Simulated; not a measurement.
# LaCrAsO seen along its three axes

LaCrAsO (space group P4/nmm, No. 129); a = 4.113 Å and c = 8.814 Å. This is the relaxed structure, by PBE.

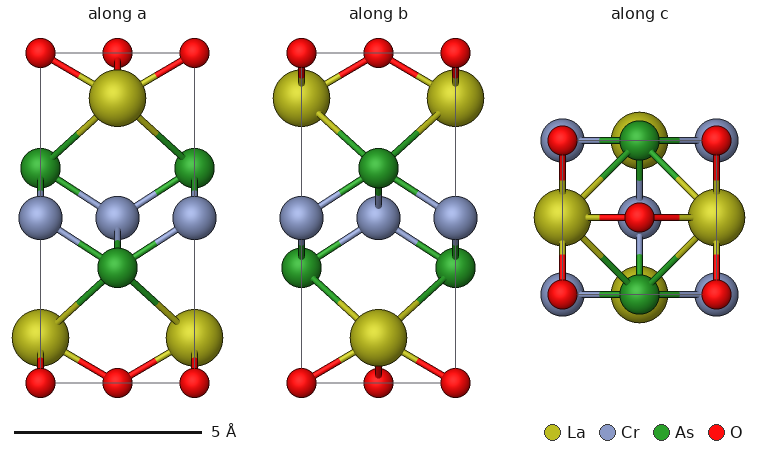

Down c the outline of the cell is a square, 4.11 Å on a side. The other two views show the cell's height c = 8.81 Å.

Atoms that lie behind one another merge in such a view: the 23 balls drawn show at 15 places down a, 15 places down b and 9 places down c.

The run (cell relaxation, PBE, spin-polarised, LaCrAsO, 8 atoms, k-mesh 8×8×4, cutoff 420 eV) took 91 s on 8 threads of Arm Neoverse V2, shared host.
